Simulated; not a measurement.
System: PtS.

```cif
data_structure
_symmetry_space_group_name_H-M 'P 1'
_symmetry_Int_Tables_number 1
_cell_length_a 3.4945
_cell_length_b 3.4945
_cell_length_c 6.1163
_cell_angle_alpha 90.000
_cell_angle_beta 90.000
_cell_angle_gamma 90.000
_cell_volume 74.69
loop_
_atom_site_label
_atom_site_type_symbol
_atom_site_fract_x
_atom_site_fract_y
_atom_site_fract_z
_atom_site_occupancy
Pt1 Pt 0.00000 0.50000 0.00000 1
Pt2 Pt 0.50000 0.00000 0.50000 1
S1 S 0.00000 0.00000 0.25000 1
S2 S 0.00000 0.00000 0.75000 1
```

Space group P4₂/mmc; a structure from a database of computed crystals, not necessarily the ambient phase; computed pressure about 5 GPa in this cell.

All numbers below come from an electronic-structure code, Kohn-Sham DFT of a periodic cell, revPBE, built-in PAW.

What will maps of the valence pseudo-density and electron localisation function show?

Pt–S (2.32 Å): the density is about 0.74 e/Å³ at the midpoint; the ELF peaks at about 0.90 in the valence shell of S, 0.8 Å from its nucleus, and is about 0.45 at the midpoint.

Does the calculation make it a metal, or give it a gap?

It is gapped, with a Kohn–Sham gap of 0.49 eV on the k-point mesh (the band edges may lie off the mesh, which would make the gap smaller).

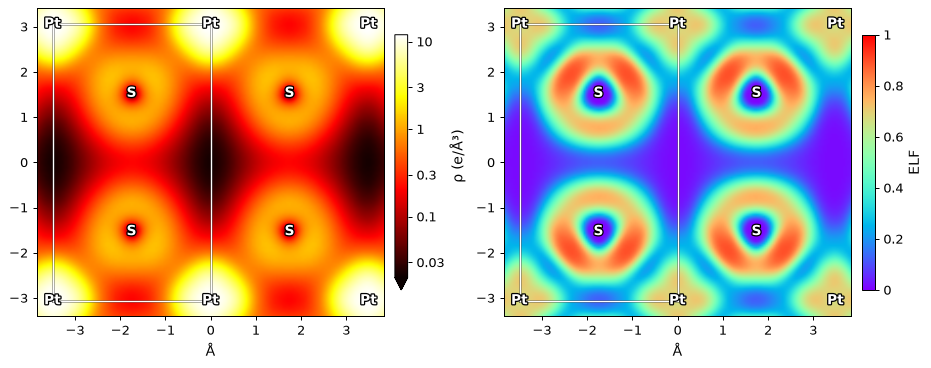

Computed valence pseudo-density and electron localisation function on the (100) plane of the conventional cell, in this order. 

The density is the valence pseudo-density of a PAW calculation; it isn't the true density close to the nuclei.

A run of the revPBE band structure behind this (4 atoms in its input) needed 13 s (wall time) on one thread of Intel Xeon at 2.3 GHz, with a peak memory of 0.48 GiB. Launch command: `dft run input.yaml --threads 1 --pin off --max-ram 3584MiB --backend cpu --events-out ev --progress --plain --runs-dir out`. The host was shared, and the program was a development build.
